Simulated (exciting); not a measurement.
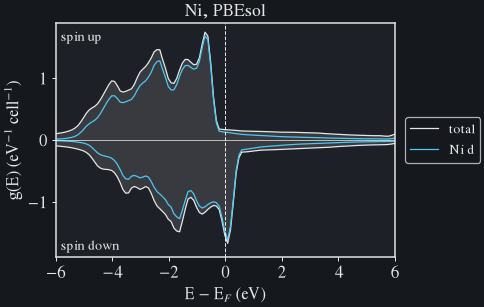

Density of states. Energies are counted from the Fermi level. The partial curves are projected inside the muffin-tin spheres; the rest of the total lies in parts that aren't drawn and between the spheres. Spin-down states are drawn negative.

The exciting input:

```xml
<input>
  <title>Ni</title>
  <structure speciespath="./" tshift="false">
    <crystal scale="1">
      <basevect>0.000000000000 3.283536964933 3.283536964933</basevect>
      <basevect>3.283536964933 0.000000000000 3.283536964933</basevect>
      <basevect>3.283536964933 3.283536964933 0.000000000000</basevect>
    </crystal>
    <species speciesfile="Ni.xml" rmt="2">
      <atom coord="0.000000000000 0.000000000000 0.000000000000" bfcmt="0 0 -8"/>
    </species>
  </structure>
  <groundstate do="fromscratch" ngridk="13 13 13" rgkmax="9" gmaxvr="14" lmaxapw="10" lmaxmat="10" lmaxvr="8" xctype="GGA_PBE_SOL" stype="Fermi Dirac" swidth="0.00183747" nempty="20" ValenceRelativity="iora*" epsengy="1e-05" epspot="1e-05" maxscl="90" outputlevel="normal">
    <spin reducebf="0.5"/>
  </groundstate>
  <properties>
    <bandstructure>
      <plot1d>
        <path steps="80">
          <point coord="0 0 0" label="G"/>
          <point coord="0.5 0 0.5" label="X"/>
          <point coord="0.5 0.25 0.75" label="W"/>
          <point coord="0.375 0.375 0.75" label="K"/>
          <point coord="0 0 0" label="G"/>
          <point coord="0.5 0.5 0.5" label="L"/>
          <point coord="0.625 0.25 0.625" label="U"/>
          <point coord="0.5 0.25 0.75" label="W"/>
          <point coord="0.5 0.5 0.5" label="L"/>
          <point coord="0.375 0.375 0.75" label="K" breakafter="true"/>
          <point coord="0.625 0.25 0.625" label="U"/>
          <point coord="0.5 0 0.5" label="X"/>
        </path>
      </plot1d>
    </bandstructure>
    <dos nwdos="300" winddos="-0.6 0.5" inttype="tetra" ngrdos="100" nsmdos="2" lmirep="true"/>
  </properties>
</input>
```

System: fcc Ni, space group Fm-3m, 1 atom in the primitive cell.

Method: PBEsol, all-electron LAPW+lo, shipped species files, valence relativity iora*, collinear spin, ferromagnetic start, no spin-orbit coupling, 13×13×13 k mesh, Fermi-Dirac smearing of 0.05 eV (exciting sodium).

> Metal or insulator, and how many states lie at the Fermi level?

It is a metal. The density of states at the Fermi level is about 1.6 per eV and cell (mean within 0.25 eV).

> What carries the states at the Fermi level?

By projected weight, the states within 0.3 eV of the Fermi level are Ni d almost alone (inside the spheres).

The run ends ferromagnetic, with 0.63 μB a cell.

Time and hardware: the PBEsol band structure behind this took 2 min of wall time on one thread of Arm Neoverse V2. The command was `OMP_NUM_THREADS=1 exciting_smp`. The host was shared with other jobs, which can slow a run.
